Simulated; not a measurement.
# Geometry relaxation of W$_{12}$C (part 1 of 2)

System: W$_{12}$C (slab, 13 atoms in the cell).
Method: DFT PBE, scalar-relativistic, plane waves, PAW, PAW set soft_1, no spin polarisation.

The structure derives from an entry of the Crystallography Open Database. The input holds or restrains some coordinates. Forces given for the steps count only the free coordinates. Figures and captions count atoms from 1; the log counts them from 0 in places.

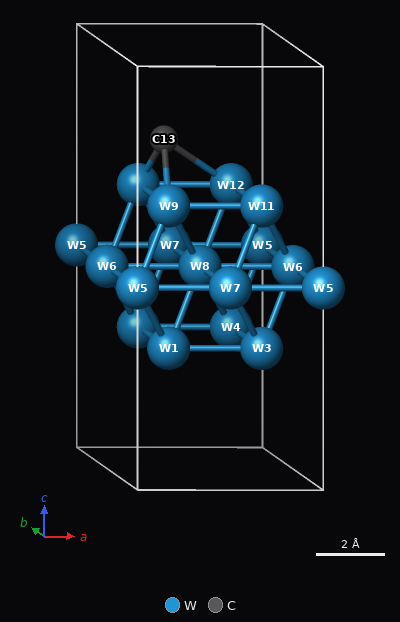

**Figure 1.** The structure as given in the input (ball-and-stick view of the cell of the calculation, with the vacuum cut short, seen slightly off an axis; atoms are numbered from 1 in the order of the input). An atom can appear more than once, as a periodic image. Near neighbours in the periodic cell (some may lie outside the picture): W has 6 W at 2.70 to 2.76 Å; W has 8 W at 2.70 to 2.76 Å; W has 1 C at 1.97 to 2.70 Å and 6 W at 2.70 to 2.76 Å; C has 3 W at 1.97 to 2.70 Å.

**The input**
```yaml
crystal:
  lattice:
    - [5.5143287196, 0.0, 0.0]
    - [-1.8381095732, 5.1989589751, 0.0]
    - [0.0, 0.0, 19.8562160745]
  atoms:
    - { symbol: W, position: [0.25, 0.25, 0.201448251] }
    - { symbol: W, position: [0.25, 0.75, 0.201448251] }
    - { symbol: W, position: [0.75, 0.25, 0.201448251] }
    - { symbol: W, position: [0.75, 0.75, 0.201448251] }
    - { symbol: W, position: [0.0, 0.0, 0.3111437104] }
    - { symbol: W, position: [0.0, 0.5, 0.3111437104] }
    - { symbol: W, position: [0.5, 0.0, 0.3111437104] }
    - { symbol: W, position: [0.5, 0.5, 0.3111437104] }
    - { symbol: W, position: [0.25, 0.25, 0.4208362783] }
    - { symbol: W, position: [0.25, 0.75, 0.4208362783] }
    - { symbol: W, position: [0.75, 0.25, 0.4208362783] }
    - { symbol: W, position: [0.75, 0.75, 0.4208362783] }
    - { symbol: C, position: [0.3333333333, 0.5833333333, 0.5014155787] }
basis:
  ecutwfc: 420
kpoints:
  mp_grid: { grid: [5, 5, 1] }
hamiltonian:
  xc: pbe
  pseudopotentials: { kind: paw, paw: { folder: soft_1 } }
scf:
  occupations: { method: gaussian, width: 0.1 }
output:
  forces: true
  eigenvalues: true
relax:
  adjacent_minimum: "off"
  f_tol: 0.025
  max_steps: 16
  constraints:
    - { sites: [0, 1, 2, 3, 4, 5, 6, 7, 8, 9, 10, 11] }
    - { sites: [12], fix: xy }
efield:
  axis: 3
  dipole_correction: true
  ramp_width: 0.04
```

Launch command:
```bash
dft run input.yaml --threads 4 --pin off --max-ram 12288MiB --backend cpu --events-out ev --progress --plain --runs-dir out
```

**Log**
```
Engine: dft, aarch64-unknown-linux-gnu
Pseudopotentials: kind: paw
Pseudopotential: W, paw, valence charge 14, recommended cutoff 420 eV (normal), [file]
Pseudopotential: C, paw, valence charge 4, recommended cutoff 420 eV (normal), [file]
Functional definition: PBE
  parameter kappa = 0.804
  parameter beta = 0.06672455060314922
  exchange = pbe_x(kappa = kappa, mu = beta*pi^2/3)
  correlation = pbe_c(beta = beta)
Crystal: 13 atoms, lattice volume = 569.253 Å³
Basis set: ecut = 420 eV, 11115 PW (Γ), exchange–correlation on 80×80×270 points (8 copies of the dense FFT grid, shifted against one another)
Bands: 104, of which v1, the nominal top of the filled ones, is band 86 counted from 1 (85 counted from 0)
Symmetry: 1 space group operations
Space group: P1 (ITA 1), of the structure as read, at distance tolerance 8.3e-5 Å
k-points: 13 of 25 (time reversal used)
Non-local potential: W, projectors of the file, l = 0: 3, l = 1: 2, l = 2: 2, l = 3: 1
Non-local potential: C, projectors of the file, l = 0: 2, l = 1: 2, l = 2: 1
PAW form: soft (Blöchl's): semilocal exchange-correlation on the pseudo side does not see the compensation charge
PAW one-centre angular grid: W, 590 points (default); XC on 64 Gauss nodes
PAW one-centre angular grid: C, 110 points (default); XC on 64 Gauss nodes
Initial density: superposition of atomic densities (neutral atoms: chi_scale 0, normalization atom)
Initial wavefunctions: pseudopotential atomic-orbital guess
Functional: x = pbe(κ = 0.804, μ = 0.2195149727645171), c = pbe(β = 0.06672455060314922)
SCF iter   1: F=—  HF=-124874.428405 eV  |F-HF|=—  |Δ(HF+E_count)|=         —  Δρ=4.66e-2  dr2=3.54e1  ethr=3.10e-3  p=-0.000 e·Å  D=-5.93e-8 V/Å  ΔV_dip=0.00 eV  dr2_dipole=3.62e0  V_vac-E_F(+/−)=7.06/7.06 eV  ⟨swp⟩=9.3  Hψ=6682  notcnv=0
efield: sawtooth ramp at fractional position 0.8314 (placed from the atoms, in the widest stretch of the axis that holds none; the zero of the levels goes with the place), width 0.0400; the density the first Hamiltonian is built on has a dipole p = -0.000 e·Å; the dipole correction subtracts the counter field D = -5.93e-8 V/Å, which shifts the + side's vacuum level by +0.00 eV against the − side's; the planar-averaged density in the ramp window peaks in size at 2.6e-7 e/Å³
preconditioner: auto → LDOS  [metal: Δε(μ)=0.029 eV  Ē_g=4.997 eV  σ=0.100 eV  W_gap=0.16  n_scr=94 (ndim 8)  ℏωp=13.6 eV  f_vac=0.549  D(μ)=14.44/eV (n_scr^D=88)  β→1.0]
SCF iter   2: F=—  HF=-124869.226193 eV  |F-HF|=—  |Δ(HF+E_count)|=    5.20e0  Δρ=2.70e-2  dr2=6.34e0  ethr=3.10e-3  p=-0.075 e·Å  D=-2.37e-2 V/Å  ΔV_dip=0.47 eV  dr2_dipole=1.23e-1  V_vac-E_F(+/−)=5.76/5.29 eV  ⟨swp⟩=4.0  Hψ=3323  notcnv=0  defer=131
SCF iter   3: F=—  HF=-124868.453157 eV  |F-HF|=—  |Δ(HF+E_count)|=   7.73e-1  Δρ=6.69e-3  dr2=6.32e-1  ethr=3.10e-3  p=-0.104 e·Å  D=-3.29e-2 V/Å  ΔV_dip=0.65 eV  dr2_dipole=4.40e-2  V_vac-E_F(+/−)=6.05/5.39 eV  ⟨swp⟩=3.2  Hψ=2717  notcnv=0  defer=122
SCF iter   4: F=—  HF=-124868.342308 eV  |F-HF|=—  |Δ(HF+E_count)|=   1.11e-1  Δρ=1.92e-3  dr2=4.13e-2  ethr=3.68e-4  p=-0.127 e·Å  D=-4.04e-2 V/Å  ΔV_dip=0.80 eV  dr2_dipole=6.17e-4  V_vac-E_F(+/−)=5.92/5.11 eV  ⟨swp⟩=2.8  Hψ=2334  notcnv=0  defer=122
SCF iter   5: F=—  HF=-124868.341643 eV  |F-HF|=—  |Δ(HF+E_count)|=   6.65e-4  Δρ=7.87e-4  dr2=6.46e-3  ethr=2.40e-5  p=-0.143 e·Å  D=-4.56e-2 V/Å  ΔV_dip=0.91 eV  dr2_dipole=8.74e-5  V_vac-E_F(+/−)=5.89/4.98 eV  ⟨swp⟩=2.4  Hψ=2275  notcnv=0  defer=122
SCF iter   6: F=—  HF=-124868.342230 eV  |F-HF|=—  |Δ(HF+E_count)|=   5.87e-4  Δρ=2.96e-4  dr2=1.43e-3  ethr=3.76e-6  p=-0.150 e·Å  D=-4.78e-2 V/Å  ΔV_dip=0.95 eV  dr2_dipole=3.09e-5  V_vac-E_F(+/−)=5.87/4.92 eV  ⟨swp⟩=3.2  Hψ=2577  notcnv=0  defer=122
SCF iter   7: F=—  HF=-124868.342307 eV  |F-HF|=—  |Δ(HF+E_count)|=   7.67e-5  Δρ=8.57e-5  dr2=1.10e-4  ethr=8.32e-7  p=-0.155 e·Å  D=-4.91e-2 V/Å  ΔV_dip=0.98 eV  dr2_dipole=9.72e-7  V_vac-E_F(+/−)=5.86/4.89 eV  ⟨swp⟩=2.1  Hψ=1715  notcnv=0  defer=122
SCF iter   8: F=-124868.342327 eV  HF=-124868.342329 eV  |F-HF|=2.33e-6  |Δ(HF+E_count)|=   2.21e-5  Δρ=3.55e-5  dr2=1.35e-5  ethr=9.08e-9  p=-0.156 e·Å  D=-4.97e-2 V/Å  ΔV_dip=0.99 eV  dr2_dipole=5.87e-9  V_vac-E_F(+/−)=5.86/4.88 eV  ⟨swp⟩=15.2  Hψ=8491  notcnv=0
SCF 1 converged in 8 iterations: F = -124868.342327 eV  dr2 = 1.35e-5
  greatest PAW one-centre occupation: 0.999 electrons in one spin orbital (limit 2), on the W atom at site 9 (counted from 0), in its partial waves of l = 0
relax step   1: F+E_penalty+E_count = -124868.34232693 eV  Δ(F+E_penalty+E_count) = +0.000e0 eV  max|allowed force component| = 2.820e0 eV/Å  Δτ_max = 0.0000 Å  (8 SCF iters, dr2 threshold 1.56e-5 eV, accepted)
Initial density: handed on by an earlier stage of this run
Initial wavefunctions: those handed on with the density
iter 1 solved again at ethr=1.91e-4 eV; its pass at ethr=3.10e-3 eV (dr2=3.28e-1 eV) is discarded
SCF iter   1: F=—  HF=-124868.667678 eV  |F-HF|=—  |Δ(HF+E_count)|=         —  Δρ=5.80e-3  dr2=3.43e-1  ethr=1.91e-4  p=-0.156 e·Å  D=-4.97e-2 V/Å  ΔV_dip=0.99 eV  dr2_dipole=2.33e-2  V_vac-E_F(+/−)=5.87/4.88 eV  ⟨swp⟩=2.0  Hψ=4417  notcnv=0  defer=108
efield: sawtooth ramp at fractional position 0.8314 (handed on by an earlier solve), width 0.0400; the density the first Hamiltonian is built on has a dipole p = -0.156 e·Å; the dipole correction subtracts the counter field D = -4.97e-2 V/Å, which shifts the + side's vacuum level by +0.99 eV against the − side's; the planar-averaged density in the ramp window peaks in size at 2.0e-6 e/Å³
preconditioner: auto → LDOS  [metal: Δε(μ)=0.039 eV  Ē_g=4.636 eV  σ=0.100 eV  W_gap=0.21  n_scr=94 (ndim 8)  ℏωp=13.6 eV  f_vac=0.559  D(μ)=12.34/eV (n_scr^D=68)  β→1.0]
SCF iter   2: F=—  HF=-124868.643059 eV  |F-HF|=—  |Δ(HF+E_count)|=   2.46e-2  Δρ=4.05e-3  dr2=1.81e-1  ethr=1.91e-4  p=-0.122 e·Å  D=-3.88e-2 V/Å  ΔV_dip=0.77 eV  dr2_dipole=5.21e-3  V_vac-E_F(+/−)=5.64/4.86 eV  ⟨swp⟩=3.0  Hψ=2335  notcnv=0  defer=108
SCF iter   3: F=—  HF=-124868.609134 eV  |F-HF|=—  |Δ(HF+E_count)|=   3.39e-2  Δρ=6.86e-4  dr2=7.61e-3  ethr=1.05e-4  p=-0.129 e·Å  D=-4.10e-2 V/Å  ΔV_dip=0.81 eV  dr2_dipole=1.06e-3  V_vac-E_F(+/−)=5.68/4.87 eV  ⟨swp⟩=2.8  Hψ=1917  notcnv=0  defer=110
SCF iter   4: F=—  HF=-124868.608093 eV  |F-HF|=—  |Δ(HF+E_count)|=   1.04e-3  Δρ=1.68e-4  dr2=5.02e-4  ethr=4.42e-6  p=-0.127 e·Å  D=-4.04e-2 V/Å  ΔV_dip=0.80 eV  dr2_dipole=8.96e-5  V_vac-E_F(+/−)=5.67/4.86 eV  ⟨swp⟩=2.9  Hψ=2227  notcnv=0  defer=110
SCF iter   5: F=-124868.608087 eV  HF=-124868.608105 eV  |F-HF|=1.80e-5  |Δ(HF+E_count)|=   1.28e-5  Δρ=4.56e-5  dr2=3.07e-5  ethr=5.81e-8  p=-0.126 e·Å  D=-4.00e-2 V/Å  ΔV_dip=0.80 eV  dr2_dipole=4.22e-6  V_vac-E_F(+/−)=5.66/4.86 eV  ⟨swp⟩=12.9  Hψ=7362  notcnv=0
SCF 2 converged in 5 iterations: F = -124868.608087 eV  dr2 = 3.07e-5
relax step   2: F+E_penalty+E_count = -124868.60808735 eV  Δ(F+E_penalty+E_count) = -2.658e-1 eV  max|allowed force component| = 3.124e-1 eV/Å  Δτ_max = 0.1583 Å  (5 SCF iters, dr2 threshold 1.00e-4 eV, accepted)
SCF iter   1: F=—  HF=-124868.610912 eV  |F-HF|=—  |Δ(HF+E_count)|=         —  Δρ=6.05e-4  dr2=3.68e-3  ethr=2.16e-5  p=-0.126 e·Å  D=-4.00e-2 V/Å  ΔV_dip=0.80 eV  dr2_dipole=1.69e-4  V_vac-E_F(+/−)=5.66/4.86 eV  ⟨swp⟩=2.0  Hψ=2161  notcnv=0  defer=1
efield: sawtooth ramp at fractional position 0.8314 (handed on by an earlier solve), width 0.0400; the density the first Hamiltonian is built on has a dipole p = -0.126 e·Å; the dipole correction subtracts the counter field D = -4.00e-2 V/Å, which shifts the + side's vacuum level by +0.80 eV against the − side's; the planar-averaged density in the ramp window peaks in size at 2.1e-6 e/Å³
preconditioner: auto → LDOS  [metal: Δε(μ)=0.004 eV  Ē_g=4.624 eV  σ=0.100 eV  W_gap=0.02  n_scr=94 (ndim 8)  ℏωp=13.6 eV  f_vac=0.560  D(μ)=12.15/eV (n_scr^D=66)  β→1.0]
SCF iter   2: F=—  HF=-124868.610831 eV  |F-HF|=—  |Δ(HF+E_count)|=   8.05e-5  Δρ=4.30e-4  dr2=1.96e-3  ethr=2.14e-6  p=-0.122 e·Å  D=-3.87e-2 V/Å  ΔV_dip=0.77 eV  dr2_dipole=2.26e-5  V_vac-E_F(+/−)=5.63/4.86 eV  ⟨swp⟩=3.0  Hψ=2552  notcnv=0  defer=1
SCF iter   3: F=—  HF=-124868.610437 eV  |F-HF|=—  |Δ(HF+E_count)|=   3.94e-4  Δρ=6.72e-5  dr2=6.96e-5  ethr=1.14e-6  p=-0.122 e·Å  D=-3.89e-2 V/Å  ΔV_dip=0.77 eV  dr2_dipole=8.36e-6  V_vac-E_F(+/−)=5.63/4.86 eV  ⟨swp⟩=2.5  Hψ=1856  notcnv=0  defer=1
SCF iter   4: F=-124868.610426 eV  HF=-124868.610429 eV  |F-HF|=3.49e-6  |Δ(HF+E_count)|=   7.40e-6  Δρ=1.82e-5  dr2=5.98e-6  ethr=3.55e-9  p=-0.122 e·Å  D=-3.88e-2 V/Å  ΔV_dip=0.77 eV  dr2_dipole=8.95e-7  V_vac-E_F(+/−)=5.63/4.86 eV  ⟨swp⟩=10.1  Hψ=7378  notcnv=0
SCF 3 converged in 4 iterations: F = -124868.610426 eV  dr2 = 5.98e-6
relax step   3: F+E_penalty+E_count = -124868.61042567 eV  Δ(F+E_penalty+E_count) = -2.338e-3 eV  max|allowed force component| = 3.127e-2 eV/Å  Δτ_max = 0.0165 Å  (4 SCF iters, dr2 threshold 6.10e-6 eV, accepted)
SCF iter   1: F=—  HF=-124868.610189 eV  |F-HF|=—  |Δ(HF+E_count)|=         —  Δρ=5.23e-5  dr2=2.23e-5  ethr=1.87e-7  p=-0.122 e·Å  D=-3.88e-2 V/Å  ΔV_dip=0.77 eV  dr2_dipole=3.66e-9  V_vac-E_F(+/−)=5.63/4.86 eV  ⟨swp⟩=2.0  Hψ=2153  notcnv=0
efield: sawtooth ramp at fractional position 0.8314 (handed on by an earlier solve), width 0.0400; the density the first Hamiltonian is built on has a dipole p = -0.122 e·Å; the dipole correction subtracts the counter field D = -3.88e-2 V/Å, which shifts the + side's vacuum level by +0.77 eV against the − side's; the planar-averaged density in the ramp window peaks in size at 2.1e-6 e/Å³
preconditioner: auto → LDOS  [metal: Δε(μ)=0.003 eV  Ē_g=4.622 eV  σ=0.100 eV  W_gap=0.02  n_scr=94 (ndim 8)  ℏωp=13.6 eV  f_vac=0.560  D(μ)=12.15/eV (n_scr^D=66)  β→1.0]
SCF iter   2: F=—  HF=-124868.610458 eV  |F-HF|=—  |Δ(HF+E_count)|=   2.69e-4  Δρ=3.91e-5  dr2=1.91e-5  ethr=1.30e-8  p=-0.122 e·Å  D=-3.89e-2 V/Å  ΔV_dip=0.77 eV  dr2_dipole=5.49e-7  V_vac-E_F(+/−)=5.63/4.86 eV  ⟨swp⟩=3.0  Hψ=2663  notcnv=0
SCF iter   3: F=—  HF=-124868.610455 eV  |F-HF|=—  |Δ(HF+E_count)|=   3.11e-6  Δρ=4.17e-6  dr2=1.56e-7  ethr=1.11e-8  p=-0.122 e·Å  D=-3.89e-2 V/Å  ΔV_dip=0.77 eV  dr2_dipole=7.71e-9  V_vac-E_F(+/−)=5.63/4.86 eV  ⟨swp⟩=2.0  Hψ=1804  notcnv=0
SCF iter   4: F=-124868.610455 eV  HF=-124868.610455 eV  |F-HF|=1.69e-8  |Δ(HF+E_count)|=   9.34e-8  Δρ=1.26e-6  dr2=1.52e-8  ethr=5.81e-11  p=-0.122 e·Å  D=-3.89e-2 V/Å  ΔV_dip=0.77 eV  dr2_dipole=3.29e-9  V_vac-E_F(+/−)=5.63/4.86 eV  ⟨swp⟩=8.7  Hψ=5653  notcnv=0
SCF 4 converged in 4 iterations: F = -124868.610455 eV  dr2 = 1.52e-8
relax step   4: F+E_penalty+E_count = -124868.61045535 eV  Δ(F+E_penalty+E_count) = -2.968e-5 eV  max|allowed force component| = 5.452e-4 eV/Å  Δτ_max = 0.0015 Å  (4 SCF iters, accepted)
```

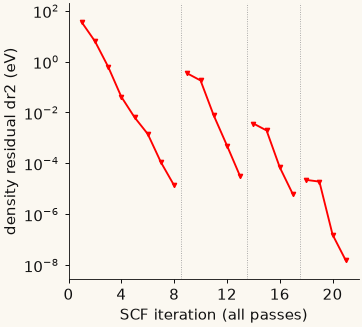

**Figure 2.** Convergence of the self-consistent field: density residual dr2 against the SCF iteration. The dotted lines part the SCF passes of the relaxation: geometry steps, rejected trials and re-solves on a re-selected basis. The passes take 8, 5, 4 and 4 iterations.

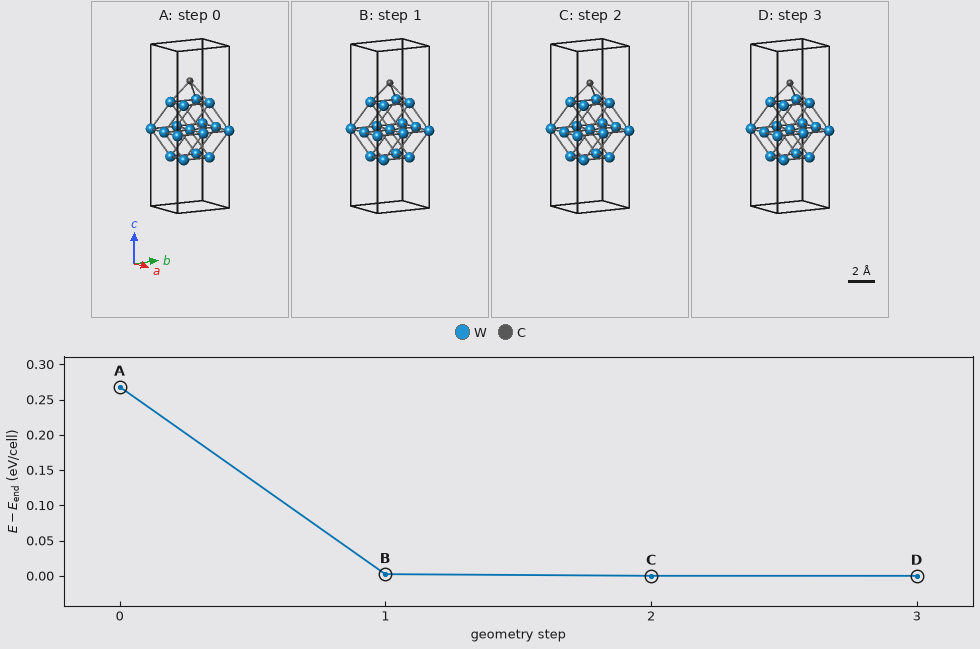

**Figure 3.** Frames of the restrained relaxation (ball-and-stick view of the cell of the calculation, with the vacuum cut short, seen slightly off an axis) above the curves, on which the letters mark them (the first geometry is step 0 here and step 1 in the log).

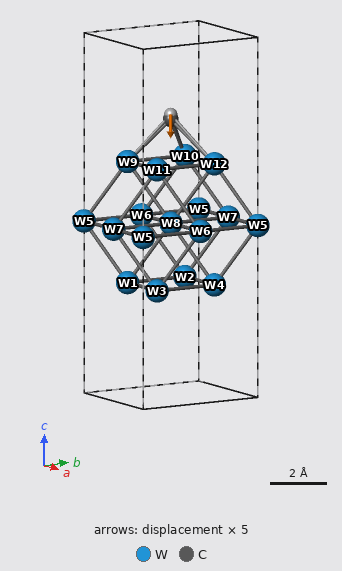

**Figure 4.** Start (faint) and end (solid) with the displacements as orange arrows, magnified 5 times (ball-and-stick view of the cell of the calculation, with the vacuum cut short, seen slightly off an axis). C13 moves most: 0.17 Å. W stays in place. The lattice vectors keep their values. Distances before and after: W10–C13 1.974 → 1.837 Å, W9–C13 2.364 → 2.250 Å, W12–C13 2.697 → 2.598 Å. Among the angles that change: W9–C13–W10 78.4° → 84.2°, W10–C13–W12 70.4° → 74.7°, W9–C13–W12 77.7° → 81.7°. Over 3 geometry steps the energy falls by 0.268 eV per cell of the calculation. Largest force component: 2.8 eV/Å at the start, 0.00055 eV/Å at the end. (Atoms are counted from 1 in the order of the input.)

```
SCF converged after 4 iterations
Free energy (F): -124868.610455 eV
Harris-Foulkes:  -124868.610455 eV  (|F-HF|=1.69e-8)
Internal energy: -124868.549688 eV  (E = F + TS)
E sigma→0 (E₀):  -124868.580072 eV
Entropy (-TS):   -0.060767 eV (-4.674 meV/atom)
Fermi energy:    4.227816 eV
Dipole field:    D = -0.038932 V/Å  (p = -0.122477 e·Å, saw-weighted, corrected)
Work function:   Φ+ = 5.6326 eV   Φ− = 4.8595 eV
Levels:          The Fermi level and band energies are counted from a zero that moves with the ramp; work functions are not
```

Run time: a run of the PBE relaxation behind this (13 atoms in its input) took 2.2 min on 4 threads of AMD EPYC 7R43 (Zen 3), with a peak memory of 1.7 GiB. The host was shared with other jobs. The program was a development build.
